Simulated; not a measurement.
# Bands by layer and vacuum level of monolayer SnBi2Te4, part 4 of 4

Aim: the bands that angle-resolved photoemission would see on monolayer SnBi2Te4, and the vacuum level.

DFT, PBEsol, plane-wave PAW, default files, scalar-relativistic (the session's first sound run).

So far, gap on the k-mesh (eV): step 3 (relaxing the atoms, PBEsol) 0.612; step 4 (bands by layer, PBEsol) 0.612; step 5 (with spin–orbit coupling, PBEsol spin-orbit) 0.156; step 6 (core levels by total-energy differences, PBEsol) 0.612.

## Step 7: Density and potential on the grid

The density, the localisation function and the potential are written on the grid, to look at the bonding.

Input file input.yaml:

```yaml
crystal:
  lattice:
    - [4.4390673413, 3.0e-10, 0.0]
    - [-2.2195336709, 3.8443450866, 0.0]
    - [0.0, 0.0, 26.2217464644]
  atoms:
    - { symbol: Te, position: [0.6666666667, 0.3333333333, 0.7051756335] }
    - { symbol: Bi, position: [0.0, 0.0, 0.6423226166] }
    - { symbol: Te, position: [0.3333333333, 0.6666666667, 0.5673149931] }
    - { symbol: Sn, position: [0.6666666667, 0.3333333333, 0.5] }
    - { symbol: Te, position: [0.0, 0.0, 0.4326850069] }
    - { symbol: Bi, position: [0.3333333333, 0.6666666667, 0.3576773834] }
    - { symbol: Te, position: [0.6666666667, 0.3333333333, 0.2948243665] }
kpoints:
  mp_grid: { grid: [6, 6, 1] }
scf:
  occupations: { method: fermi_dirac, width: 0.02 }
  n_extra_bands: 8
hamiltonian:
  xc: pbesol
  pseudopotentials: { kind: paw }
output:
  forces: true
  write_density: true
  write_potential: true
  elf: true
  volumetric_format: npy
```

Run with:

```console
dft run input.yaml --threads 4 --pin off --max-ram 12288MiB --backend cpu --events-out ev --progress --plain --runs-dir out
```

Numbers of over 12 decimals in the logs are rounded to 6 here.

The program printed:

```text
[...]
Crystal: 7 atoms, lattice volume = 447.482 Å³
Basis set: ecut = 420 eV, 8793 PW (Γ), exchange–correlation on 60×60×360 points (8 copies of the dense FFT grid, shifted against one another)
Bands: 62, of which v1, the nominal top of the filled ones, is band 54 counted from 1 (53 counted from 0)
Symmetry: 12 space group operations
[...]
k-points: 7 of 36
[...]
SCF iter   1: F=—  HF=-58041.328347 eV  |F-HF|=—  |Δ(HF+E_count)|=         —  Δρ=1.93e-3  dr2=8.80e-2  ethr=1.77e-3  ⟨swp⟩=10.4  Hψ=1999  notcnv=0
[...]
SCF iter   8: F=-58041.319065 eV  HF=-58041.319065 eV  |F-HF|=1.14e-9  |Δ(HF+E_count)|=   9.21e-8  Δρ=2.02e-6  dr2=3.65e-8  ethr=9.26e-11  ⟨swp⟩=16.3  Hψ=3702  notcnv=0
SCF 1 converged in 8 iterations: F = -58041.319065 eV  dr2 = 3.65e-8
[...]
SCF converged after 8 iterations
Free energy (F): -58041.319065 eV
[...]
Internal energy: -58041.319065 eV  (E = F + TS)
E sigma→0 (E₀):  -58041.319065 eV
Entropy (-TS):   -0.000000 eV (-0.000 meV/atom)
Fermi energy:    2.273147 eV
[...]
--- Forces (eV/Å), atoms counted from 1 ---
  atom   1  Te     0.00000000     0.00000000     0.10541306
  atom   2  Bi     0.00000000    -0.00000000     0.06646062
  atom   3  Te    -0.00000000     0.00000000     0.04327123
  atom   4  Sn     0.00000000     0.00000000     0.00000000
  atom   5  Te     0.00000000    -0.00000000    -0.04327123
  atom   6  Bi    -0.00000000     0.00000000    -0.06646062
  atom   7  Te    -0.00000000    -0.00000000    -0.10541306
  max |Σ_I F_I| component: 1.85e-17 eV/Å
--- Band table (eV; the first three rows and the last of 7) ---
  k-point 0: bands = [... 50 lower, 1.1502, 1.1502, 1.1540, 1.6047, 2.5700, 3.1685, 3.1685, 3.5272, ... 4 higher]
  k-point 1: bands = [... 50 lower, 1.1096, 1.2901, 1.5798, 1.8676, 3.0991, 3.5386, 3.7437, 3.9114, ... 4 higher]
  k-point 2: bands = [... 50 lower, 0.6651, 0.9630, 1.1923, 1.8716, 3.2195, 3.8322, 4.1618, 4.3340, ... 4 higher]
  k-point 6: bands = [... 50 lower, 0.2096, 1.2293, 1.2293, 1.9581, 4.0344, 4.0344, 4.2570, 5.2397, ... 4 higher]
```

Run time: 4.5 s. Hardware: 4 threads of Arm Neoverse V1, shared host; peak memory 1.1 GiB; 17 s of CPU time.

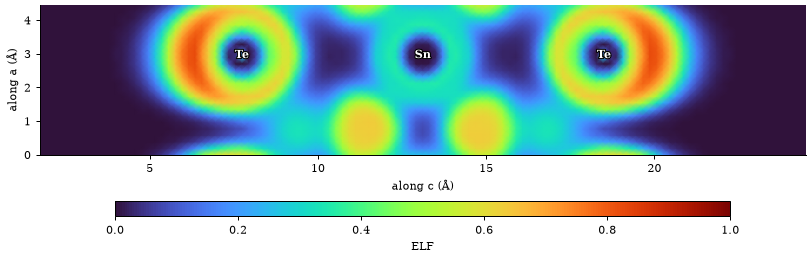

ELF in the ca plane at fractional y = 0.333, with atoms of Te and Sn within 0.2 Å of it. It is the smooth field of the valence electrons, not physical close to the nuclei. The far vacuum is left out of the map.

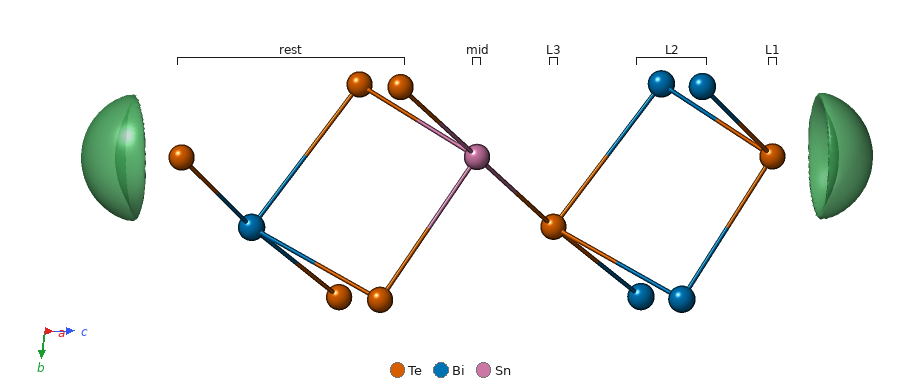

Surface of ELF = 0.74.

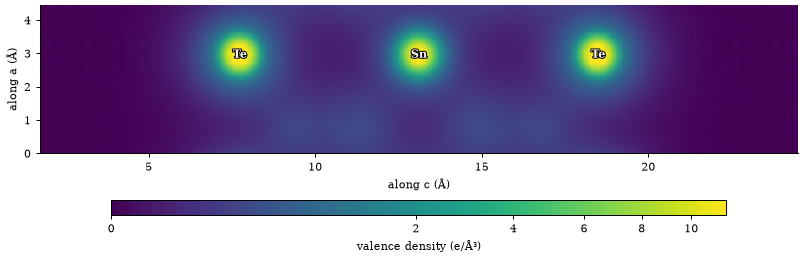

Valence density in the ca plane at fractional y = 0.333, with atoms of Te and Sn within 0.2 Å of it. It is the smooth field of the valence electrons, not physical close to the nuclei. The colour scale is stretched toward low values. The far vacuum is left out of the map.

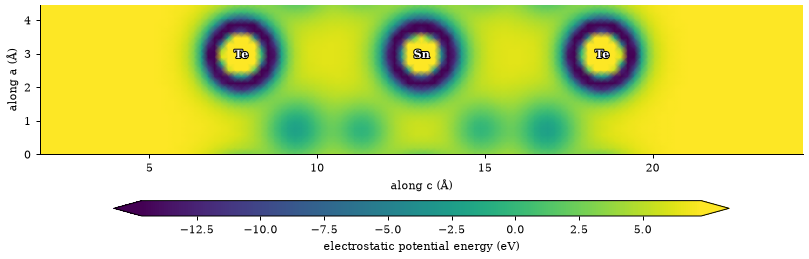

Electrostatic potential energy in the ca plane at fractional y = 0.333, with atoms of Te and Sn within 0.2 Å of it. With pseudopotentials it is smooth inside the atoms' cores, unlike the true potential. The far vacuum is left out of the map.

## Step 8: What came out

| Item | Value |
| --- | --- |
| ionisation potential | 5.21 eV |
| electron affinity (Kohn–Sham) | 4.72 eV |
| Te core shifts among the listed atoms, from the last listed one | -0.17 to +0.00 eV |

What this shows: The valence top of monolayer SnBi2Te4 lies 5.21 eV below the vacuum and the lowest empty level 4.72 eV without spin–orbit coupling (5.12 and 5.11 eV with it). The gap on the path is indirect, from a point between K and Γ to Γ; with spin–orbit coupling it is indirect, from a point between Γ and M to a point between K and Γ, 0.01 eV. Core shifts: Te -0.17 to +0.00 eV. Among the sites run, the most bound Te 3d level is that of Te3 (layer 3), bonded to 3 Sn and 3 Bi; the least bound, 0.17 eV shallower, that of Te1 (layer 1), bonded to 3 Bi. These are excitation energies with the electron kept in the cell, so its attraction to the hole, which differs by site, enters the order. At 21.2 eV the valence spectrum has its highest listed peaks within 10.8 eV at 0.8 eV (Te 5p), 1.9 eV (Te 5p), 2.6 eV (Te 5p), 3.0 eV (Te 5p) and 3.7 eV (Te 5p). At 1486.7 eV the valence spectrum has its highest listed peaks within 13 eV at 0.8 eV (Te 5p), 1.9 eV (Te 5p), 9.7 eV (Te 5s), 10.5 eV (Te 5s) and 11.2 eV (Te 5s), and the deeper Bi 5d line at 22.7 eV is higher still (without the spin–orbit splitting that a measurement shows). The shell named is the one with most of the intensity, cross sections included, not always the one with most states there. With spin-orbit coupling on, the ionisation potential moves from 5.21 to 5.12 eV. The structure comes from a computed Materials Project entry, not from a measurement. The in-plane lattice is the parent's, not this functional's own, and band edges are sensitive to such strain. Where the k-mesh misses a band edge that the path finds, ionisation potential and affinity are moved to the path's edges (steps: bands and soc). Semilocal functionals put filled localised shells such as Bi 5d too near the top of the filled states. The affinity uses the Kohn–Sham gap, which is too small, so the true affinity is lower and the true ionisation potential usually higher.

[Logs are printed without paths, hosts, clocks, repeated set-up lines and the standing remarks that a program may print on its own settings, such as how far it seeks lower states.]

[Hosts, paths, dates, database ids (printed as entryN), source tags and the programs' standing remarks are cut or masked in the printed files.]

[Maps of the electrostatic potential energy from the program leave out the sawtooth potential of an applied field or a dipole correction, so their vacuum need not be flat; work functions include it.]
